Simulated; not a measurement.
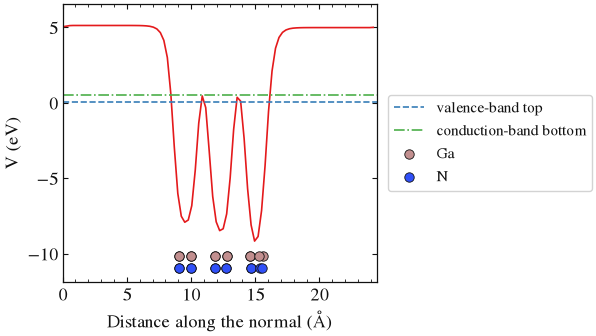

Plane-averaged electrostatic potential energy of an electron across the slab; circles at the bottom mark the heights of the atoms.

Input of the run:

```
crystal:
  lattice:
    - [6.3931260411, 0.0, 0.0]
    - [0.0, 5.20857103, 0.0]
    - [0.0, 0.0, 24.4593778214]
  atoms:
    - { symbol: Ga, position: [0.5, 0.0008110332, 0.3270729148] }
    - { symbol: Ga, position: [0.0, 0.0008110332, 0.3270729148] }
    - { symbol: "N", position: [0.5, 0.6241889668, 0.3270729148] }
    - { symbol: "N", position: [0.0, 0.6241889668, 0.3270729148] }
    - { symbol: Ga, position: [0.75, 0.5008110332, 0.364799478] }
    - { symbol: Ga, position: [0.25, 0.5008110332, 0.364799478] }
    - { symbol: "N", position: [0.75, 0.1241889668, 0.364799478] }
    - { symbol: "N", position: [0.25, 0.1241889668, 0.364799478] }
    - { symbol: Ga, position: [0.75, 0.0008110332, 0.4402526041] }
    - { symbol: Ga, position: [0.25, 0.0008110332, 0.4402526041] }
    - { symbol: "N", position: [0.75, 0.6241889668, 0.4402526041] }
    - { symbol: "N", position: [0.25, 0.6241889668, 0.4402526041] }
    - { symbol: Ga, position: [0.0015107736, 0.5025320015, 0.4773342176] }
    - { symbol: Ga, position: [0.4984888822, 0.5025364773, 0.4773365656] }
    - { symbol: "N", position: [0.0010424357, 0.1255760524, 0.4766952011] }
    - { symbol: "N", position: [0.4989490581, 0.1255777174, 0.4766944404] }
    - { symbol: Ga, position: [-0.0111185166, 0.0002765059, 0.5536403683] }
    - { symbol: Ga, position: [0.5109701098, 0.0002826993, 0.5536428974] }
    - { symbol: "N", position: [0.0021725325, 0.6274989887, 0.5547395827] }
    - { symbol: "N", position: [0.4977199308, 0.6275030379, 0.5547491171] }
    - { symbol: Ga, position: [0.2499197488, 0.5075360384, 0.5940931419] }
    - { symbol: Ga, position: [0.7499455244, 0.4759010352, 0.5817669332] }
    - { symbol: "N", position: [0.2499347401, 0.1302990634, 0.5848139449] }
    - { symbol: "N", position: [0.7499277524, 0.1261277515, 0.5894816419] }
basis:
  ecutwfc: 420
kpoints:
  mp_grid: { grid: [3, 3, 1] }
hamiltonian:
  xc: pbe
  dispersion: d3bj
scf:
  occupations: { method: gaussian, width: 0.05 }
output:
  forces: true
  eigenvalues: true
  write_density: true
  volumetric_format: npy
efield:
  axis: 3
  dipole_correction: true
  ramp_width: 0.04
```

Launched with:
```bash
dft run input.yaml --threads 4 --pin off --max-ram 10240MiB --backend cpu --events-out ev --progress --plain --runs-dir out
```

What are the ionisation potential and the electron affinity of the slab?

Answer. From the vacuum level at the right face the ionisation potential is 4.90 eV and the electron affinity 4.45 eV; at the left face they are 5.04 and 4.59 eV. The slab's gap, their difference before rounding, is 0.46 eV.

How thick are slab and vacuum?

Answer. The outermost atoms are 6.5 Å apart, which leaves 17.9 Å of vacuum in a cell 24.5 Å high.

Do the two faces differ, and what does that say about the slab's dipole?

Answer. The vacuum levels differ by 0.14 eV, so the slab carries a dipole along its normal.

The atoms aren't at rest in this cell (largest force 2.8 eV/Å), so the relaxed material can differ.

Cost: the PBE+D3(BJ) single point behind this (24 atoms in its input) needed 30 s (wall time) on 4 threads of Arm Neoverse V1, with a peak memory of 2.2 GiB. The host was shared, and the program was a development build.
